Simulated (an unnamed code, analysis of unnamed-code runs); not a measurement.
**TiAl2O5 (Cmcm):V_O (site 2), thermodynamic levels from a 64-atom cell**

Aim: at which Fermi levels does V_O (site 2) in TiAl2O5 (Cmcm) change its charge? The model is a cell of 64 host atoms with 1 O taken out.

Calculated with the unnamed code; place-levels on LDA runs: charge-transition levels and formation energies with image-charge correction and potential alignment at the atomic sites.

### Step 1. Set-up

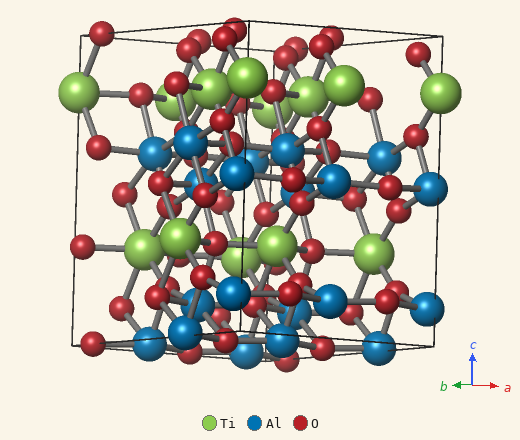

The cell as given, slightly off an axis (titanium green, aluminium blue, oxygen red). Some periodic images of atoms are drawn too.

The cell holds 63 atoms: 8 Ti, 16 Al and 39 O. Its edges and angles: a = 7.148 Å, b = 9.270 Å, c = 9.542 Å, α = 90.0°, β = 90.0°, γ = 90.0°. It derives from TiAl2O5 (space group Cmcm). Nearest the centre at fractional (0.250, 0.313, 0.434): Al11 at 1.84 Å, Al42 at 1.84 Å, Al10 at 1.98 Å, Ti2 at 2.11 Å, O48 at 2.48 Å, O17 at 2.48 Å, O29 at 2.53 Å, O24 at 2.54 Å.

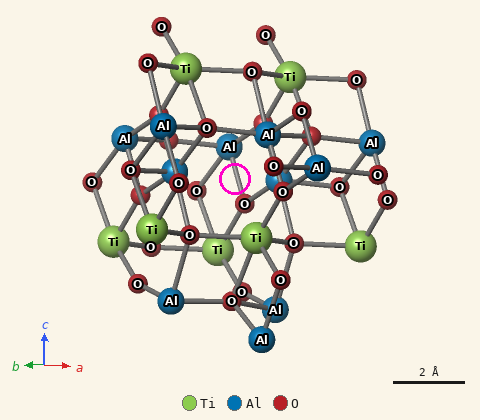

The atoms within 5 Å of the centre. A ring marks the centre wherever it is empty.

Coordinates:

```xyz
63
Lattice="7.1478 0.0000 0.0000 0.0000 9.2700 0.0000 0.0000 0.0000 9.5420" Properties=species:S:1:pos:R:3 pbc="T T T"
Ti    0.0000    6.3626    2.3855
Ti    1.7870    1.7276    2.3855
Ti    0.0000    2.9075    7.1565
Ti    1.7870    7.5425    7.1565
Al    0.0000    5.9370    9.0034
Al    1.7870    1.3020    9.0034
Al    0.0000    3.3330    0.5386
Al    1.7870    7.9680    0.5386
Al    0.0000    5.9370    5.3097
Al    1.7870    1.3020    5.3097
Al    0.0000    3.3330    4.2324
Al    1.7870    7.9680    4.2324
O     0.0000    7.5332    0.6340
O     1.7870    2.8981    0.6340
O     0.0000    1.7369    8.9080
O     1.7870    6.3719    8.9080
O     0.0000    1.7369    5.4051
O     1.7870    6.3719    5.4051
O     0.0000    7.5332    4.1370
O     0.0000    5.0520    1.1229
O     1.7870    0.4170    1.1229
O     0.0000    4.2180    8.4192
O     1.7870    8.8531    8.4192
O     0.0000    2.4632    2.3855
O     1.7870    7.0982    2.3855
O     0.0000    6.8069    7.1565
O     1.7870    2.1719    7.1565
O     0.0000    5.0520    3.6481
O     1.7870    0.4170    3.6481
O     0.0000    4.2180    5.8939
O     1.7870    8.8531    5.8939
Ti    3.5739    6.3626    2.3855
Ti    5.3609    1.7276    2.3855
Ti    3.5739    2.9075    7.1565
Ti    5.3609    7.5425    7.1565
Al    3.5739    5.9370    9.0034
Al    5.3609    1.3020    9.0034
Al    3.5739    3.3330    0.5386
Al    5.3609    7.9680    0.5386
Al    3.5739    5.9370    5.3097
Al    5.3609    1.3020    5.3097
Al    3.5739    3.3330    4.2324
Al    5.3609    7.9680    4.2324
O     3.5739    7.5332    0.6340
O     5.3609    2.8981    0.6340
O     3.5739    1.7369    8.9080
O     5.3609    6.3719    8.9080
O     3.5739    1.7369    5.4051
O     5.3609    6.3719    5.4051
O     3.5739    7.5332    4.1370
O     5.3609    2.8981    4.1370
O     3.5739    5.0520    1.1229
O     5.3609    0.4170    1.1229
O     3.5739    4.2180    8.4192
O     5.3609    8.8531    8.4192
O     3.5739    2.4632    2.3855
O     5.3609    7.0982    2.3855
O     3.5739    6.8069    7.1565
O     5.3609    2.1719    7.1565
O     3.5739    5.0520    3.6481
O     5.3609    0.4170    3.6481
O     3.5739    4.2180    5.8939
O     5.3609    8.8531    5.8939
```

Known beforehand: the electronic dielectric constant, (4.04, 4.01, 4.42), and the static one, (10.47, 9.50, 23.16), from a response run on this crystal (DFPT, PBEsol) at that run's own cell.

The cell's shortest repeat is 7.1 Å.

### Step 2. What was run first

A transition level is the Fermi level at which two charge states cost the same, so each charge needs its own total energy, at its own relaxed structure.

Random displacements of about 0.03 Å break the site symmetry at the start, so that the relaxation can reach a distorted minimum if there is one. Forces are taken at the zone centre alone. The cell holds 1 electron fewer than the neutral one, with a uniform background that keeps it neutral on the whole. The electron count is odd, so at least one spin is unpaired; this run locks the moment at 1 μB.

The sampling was tested on the host first: at the k-points planned (1x1x1 Gamma-centred) its energy lies -0.005 eV an atom from the dense-mesh value, under the bound of 0.02 eV set for this test; that bounds the host's error, not the defect's.

One of the inputs; charge, spin and start change from state to state.

Contents of qp1_M1.relax_smeared/input.yaml:

```yaml
crystal:
  lattice:
    - [3.57390704, 0.0, 0.0]
    - [0.0, 9.27001454, 0.0]
    - [0.0, 0.0, 9.54202635]
  atoms:
    - { symbol: Ti, position: [0.0, 0.68635935, 0.25] }
    - { symbol: Ti, position: [0.5, 0.18635935, 0.25] }
    - { symbol: Ti, position: [0.0, 0.31364065, 0.75] }
    - { symbol: Ti, position: [0.5, 0.81364065, 0.75] }
    - { symbol: Al, position: [0.0, 0.64045022, 0.94355071] }
    - { symbol: Al, position: [0.5, 0.14045022, 0.94355071] }
    - { symbol: Al, position: [0.0, 0.35954978, 0.05644929] }
    - { symbol: Al, position: [0.5, 0.85954978, 0.05644929] }
    - { symbol: Al, position: [0.0, 0.64045022, 0.55644929] }
    - { symbol: Al, position: [0.5, 0.14045022, 0.55644929] }
    - { symbol: Al, position: [0.0, 0.35954978, 0.44355071] }
    - { symbol: Al, position: [0.5, 0.85954978, 0.44355071] }
    - { symbol: O, position: [0.0, 0.81263695, 0.06644794] }
    - { symbol: O, position: [0.5, 0.31263695, 0.06644794] }
    - { symbol: O, position: [0.0, 0.18736305, 0.93355206] }
    - { symbol: O, position: [0.5, 0.68736305, 0.93355206] }
    - { symbol: O, position: [0.0, 0.18736305, 0.56644794] }
    - { symbol: O, position: [0.5, 0.68736305, 0.56644794] }
    - { symbol: O, position: [0.0, 0.81263695, 0.43355206] }
    - { symbol: O, position: [0.5, 0.31263695, 0.43355206] }
    - { symbol: O, position: [0.0, 0.54497918, 0.11767617] }
    - { symbol: O, position: [0.5, 0.04497918, 0.11767617] }
    - { symbol: O, position: [0.0, 0.45502082, 0.88232383] }
    - { symbol: O, position: [0.5, 0.95502082, 0.88232383] }
    - { symbol: O, position: [0.0, 0.26571169, 0.25] }
    - { symbol: O, position: [0.5, 0.76571169, 0.25] }
    - { symbol: O, position: [0.0, 0.73428831, 0.75] }
    - { symbol: O, position: [0.5, 0.23428831, 0.75] }
    - { symbol: O, position: [0.0, 0.54497918, 0.38232383] }
    - { symbol: O, position: [0.5, 0.04497918, 0.38232383] }
    - { symbol: O, position: [0.0, 0.45502082, 0.61767617] }
    - { symbol: O, position: [0.5, 0.95502082, 0.61767617] }
  supercell: [2, 1, 1]
  defects: [{ vacancy: 19 }]
total_charge: 1
basis:
  ecutwfc: 420
  xc_grid: 2
hamiltonian:
  xc: lda
kpoints:
  mp_grid: { grid: [1, 1, 1] }
magnetization:
  spin_polarized: true
  initial_magnetization: 1
  spin_locking: { lock_magnetization: hard }
scf:
  occupations: { method: fermi_dirac, width: 0.01 }
  max_iter: 60
output:
  forces: true
  charged_corrections: { epsilon: [4.04, 4.01, 4.42], static_epsilon: [10.47, 9.5, 23.16] }
relax:
  f_tol: 0.01
  max_steps: 80
  random_displacement: { amplitude: 0.03, seed: 7 }
checkpoint:
  write: "../qp1_M1.relax_smeared.run"
  compress: false
  write_wavefunctions: true
  write_every: 100000
```

On the command line:

```sh
$ dft run input.yaml --threads 4 --pin off --max-ram 7536MiB --backend cpu --events-out ev --progress --plain --runs-dir out
```

The run of this state that the levels use, under LDA:

Contents of qp1_M1.point/input.yaml:

```yaml
crystal:
  checkpoint: "../qp1_M1.relax_smeared.run"
  host: checkpoint
total_charge: 1
basis:
  ecutwfc: 420
  xc_grid: 2
hamiltonian:
  xc: lda
kpoints:
  mp_grid: { grid: [1, 1, 1] }
magnetization:
  spin_polarized: true
  initial_magnetization: 1
  spin_locking: { lock_magnetization: hard }
scf:
  occupations: { method: fermi_dirac, width: 0.01 }
  max_iter: 60
output:
  forces: true
  eigenvalues: true
  charged_corrections:
    epsilon: [4.04, 4.01, 4.42]
    static_epsilon: [10.47, 9.5, 23.16]
    defect_position: [0.25, 0.312637, 0.433552]
  eigenstates: { localisation: true }
  populations: true
  efg: {}
checkpoint:
  write: "../qp1_M1.point.run"
  compress: false
  write_wavefunctions: false
  write_every: 100000
```

Relaxations under LDA at the zone centre alone; times on 4 threads of Intel Xeon Platinum 8488C (Sapphire Rapids), shared host:

```
charge  moment (μB)  occupations    outcome  steps  largest displacement against the far atoms (Å)  time
    +1            1  fermi-dirac  converged      6                                            0.17  29 s
     0            0  fermi-dirac  converged      6                                            0.06  12 s
     0            2  fermi-dirac  converged      6                                            0.16  33 s
```

Single points under LDA at the zone centre alone; times on 4 threads of Intel Xeon Platinum 8488C (Sapphire Rapids), shared host:

```
charge  moment (μB)  occupations    outcome   time
    +1            1  fermi-dirac  converged   15 s
     0            0  fermi-dirac  converged  3.9 s
     0            2  fermi-dirac  converged   15 s
```

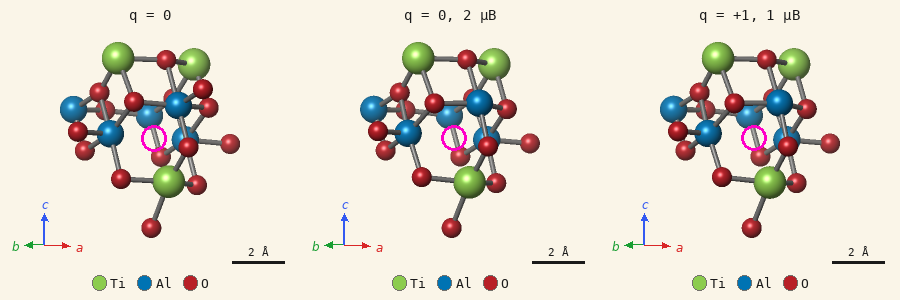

The structures near the centre after relaxation with LDA, by charge. A ring marks the centre wherever it is empty.

Distances (Å) from the ideal centre to the nearest atoms after relaxation with LDA:

```
charge  moment (μB)       1.       2.       3.       4.      5.      6.
     0            0  Al 1.81  Al 1.82  Al 2.04  Ti 2.08  O 2.44  O 2.45
     0            2  Al 1.91  Al 1.91  Ti 2.14  Al 2.14  O 2.36  O 2.36
    +1            1  Al 1.91  Al 1.91  Al 2.15  Ti 2.16  O 2.36  O 2.36
```

### Step 3. Levels against the band edges, LDA

A charged cell interacts with its images and the background, and its potential has another zero than the host's. place-levels removes the first by a point-charge model, screened by the static dielectric constant since the ions have relaxed around the charge, and the second by comparing potentials at atoms far from the defect.

The host is a run of the defect-free crystal in the same cutoffs, grids and k-points, so that basis and sampling errors cancel in part in the differences. Its band edges come from a run of the primitive cell that searches the zone for them. The host is run in a cell of 32 atoms on a matching mesh. Chemical potentials are energies per atom of O (O2 molecule), run with the same functional and cutoff.

Contents of levels.point.yaml:

```yaml
host:
  run: host.point.run
  levels_from: { run: edges.point.run }
states: [qp1_M1.point.run, q0.point.run, q0_M2.point.run]
geometry_from:
  qp1_M1.point.run: qp1_M1.relax_smeared.run
  q0.point.run: q0.relax_smeared.run
  q0_M2.point.run: q0_M2.relax_smeared.run
  host.point.run: host.relax.run
chemical_potentials:
  O:
    energy: -552.351713
    dataset: "<sha256 of the dataset>"
epsilon: [4.04, 4.01, 4.42]
static_epsilon: [10.47, 9.5, 23.16]
vertical:
  - { from: qp1_M1.point.run, to: qp1_M1.point_neutral.run }
```

On the command line:

```sh
$ dft place-levels levels.point.yaml -- --threads 4 --pin off --max-ram 7536MiB
```

Log:

```text
[... repeated set-up lines and file paths are left out, and long positions are rounded to six places ...]
(+1/0) 2.657 eV above the valence edge, 0.341 eV under the conduction edge
formation energy of charge +1: +4.270 eV with the Fermi level at the valence edge
formation energy of charge 0: +6.927 eV with the Fermi level at the valence edge
vertical +1 to 0: no energy, since no alignment is typed
  the change from vertical[0].from (qp1_M1.point.run) to vertical[0].to (qp1_M1.point_neutral.run): by its potential at epsilon [4.04, 4.01, 4.42] it stands at 0.250 0.292 0.403, with an rms radius of about 3.8 Å (2.0 2.1 2.5 Å across the planes of the cell's [...]
  edges by lda of host.levels_from (edges.point.run), its mesh sampled to repeats of 28.59 Å (the valence edge -0.005 eV and the conduction edge -0.029 eV from those of the host's own run), gap 2.998 eV; the host is sampled to repeats of 7.15 Å
  the defect's cells are sampled to repeats of 7.15 Å, like sampling
  charge +1: -49570.0261 eV with its correction of +0.009 eV, at epsilon [10.47, 9.5, 23.16], aligned at sites: -0.1620 eV, mean over 46 atomic sites at or beyond 3.57 Å from the host's site at [0.2500, 0.3127, 0.4330] by the defect at [0.2500, 0.3126, [...]
  charge 0: +0.000 eV for its dipole among its images, +0.024 omitted
  charge 0: states[2] (q0_M2.point.run) stands 0.308 eV higher, with a moment of 2.00 μB against 0.00
  of states[0] (qp1_M1.point.run): it parts from the run at its places by a charge that spreads by about 2 Å along one vector (1.2 Å or more is wide), by its potential at epsilon [4.04, 4.01, 4.42], taken for that of held ions (one typed too small widens it), [...]
  of states[1] (q0.point.run): its only k-point is the zone centre, where a defect's energies can be off by tenths of an eV or more: see "From the zone centre to a mesh" in the quickstart; [...]
  of states[2] (q0_M2.point.run): its only k-point is the zone centre, where a defect's energies can be off by tenths of an eV or more: see "From the zone centre to a mesh" in the quickstart; [...]
  of vertical[0].from (qp1_M1.point.run): its only k-point is the zone centre, where a defect's energies can be off by tenths of an eV or more: see "From the zone centre to a mesh" in the quickstart; [...]
  vertical[0].to (qp1_M1.point_neutral.run): levels filled in part (TS 0.016 eV): its energy is of no whole electron's
  of vertical[0].to (qp1_M1.point_neutral.run): its only k-point is the zone centre, where a defect's energies can be off by tenths of an eV or more: see "From the zone centre to a mesh" in the quickstart; [...]
```

The job ended after 0.23 s (4 threads of Intel Xeon Platinum 8488C (Sapphire Rapids), shared host).

Levels between the charges placed, in eV above the valence top:

```
     gap (eV)  (+1/0)
LDA      3.00    2.66
```

Corrections by state:

```
charge  moment (μB)  image terms and alignment (eV)  band filling (eV)                                 ε used  over the lowest of its charge, as the program ranks them, band filling apart (eV)
    +1          1.0                           0.009                  -  principal values (9.50, 10.47, 23.16)                                                                              0.000
     0          0.0                           0.000                  -                                      -                                                                              0.000
     0          2.0                           0.000                  -                                      -                                                                              0.308
```

The charged structures listed were also run neutral, and place-levels reads from each pair, by the potential or the spins, how wide the charge is by which they differ; that can be the carrier of either run.

```
charge  rms radius (Å)  spread where it is widest against the cell (Å)  wide from (Å)  reading
    +1             3.8                                            1.99           1.24     wide
```

The neutral runs of these pairs need not share the spin of the lowest neutral state, and very wide values only mean spread over the cell.

From the program's caveats on the states, each cut to its opening words:

- charge +1 (1 μB): it parts from the run at its places by a charge that spreads by about 2 Å along one vector (1.2 Å or more is wide), by its potential at epsilon [4.04, 4.01, [...]
- charge +1 (1 μB), 0, 0 (2 μB): its only k-point is the zone centre, where a defect's energies can be off by tenths of an eV or more
- charge +1 (1 μB): its displacements don't fall off away from the defect: farther atoms stand 0.033 Å off the host's places
- charge +1 (1 μB), 0 (2 μB): flagged: stability check not made
- charge 0: its displacements don't fall off away from the defect: farther atoms stand 0.013 Å off the host's places
- charge 0 (2 μB): its alignment with the host at atomic sites is doubtful: the mean over the far sites moves by -0.0604 eV from their farther parts to their nearer, more than [...]
- charge 0 (2 μB): its displacements don't fall off away from the defect: farther atoms stand 0.043 Å off the host's places

Chemical potentials of the elements' reference phases, run alike. Formation energy by charge state (elemental references; gap 3.00 eV):

```
charge  at valence top (eV)  at conduction bottom (eV)  correction included (eV)
    +1                 4.27                       7.27                      0.01
     0                 6.93                       6.93                      0.00
```

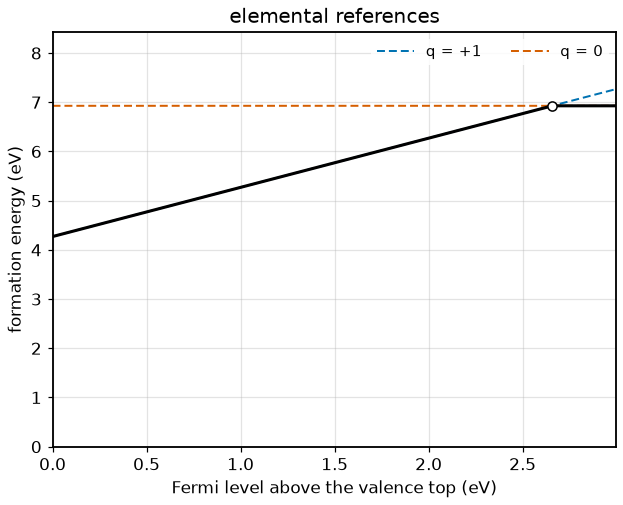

Formation energy against Fermi level; the thick line follows the lowest charge state and circles mark the transition levels.

The charge transition levels (eV, zero at the valence-band top of the host):

```
      conduction bottom  valence top
V_O2               3.00         0.00
```

```
       level  energy (eV)
V_O2  (+1/0)         2.66
```

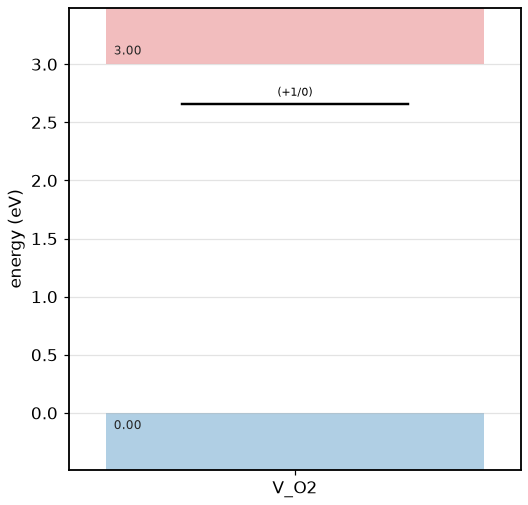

Charge transition levels. Shaded: valence and conduction bands.

### Step 4. Summary of results

| Item | Value |
| --- | --- |
| gap of the host | 3.00 eV (LDA) |
| level (plus 1/0) | 2.66 eV above the valence top |
| lowest of the charges placed, just above the valence top (0.02 eV) | +1 |
| lowest of the charges placed, just below the conduction bottom (0.02 eV) | 0 |
| lowest formation energy at mid-gap of the charges run, elemental references | 5.77 eV |

In words: Of the charges placed (0 and +1), the lowest changes at 2.66 eV (+1/0) above the valence top, in a gap of 3.00 eV. Charges above +1 and below 0 were not placed, so these runs say nothing of levels that involve them. States placed: +1 at 1 μB; 0 at 0 μB and 2 μB. Other spin states or structures, where not listed, weren't placed. The program doubts the alignment of potentials for at least one state, a sign that the cell is small. Limits: sampling at the zone centre alone can move energies of charged and open-shell states by tenths of an eV or more in cells of this size; the images are only 7.1 Å apart; LDA makes the gap too small and tends to spread out bound carriers; where a gas molecule sets a chemical potential or the host's formation energy, its binding is uncorrected.

[Logs are printed without paths, hosts, clocks, repeated set-up lines and the standing remarks that a program may print on its own settings, such as how far it seeks lower states.]

[Hosts, paths, dates, database ids (printed as entryN), source tags and the programs' standing remarks are cut or masked in the printed files.]

[Where a table of states has a column of steps, it counts the stored structures, which are thinned; the runs took as many ionic steps or more.]

[A defect's name tells the site on which it was built; relaxed atoms can leave that site.]

[For some hosts the program warned that the k-mesh of the response run may be too coarse for force constants and the static dielectric constant; such warnings are not shown here.]
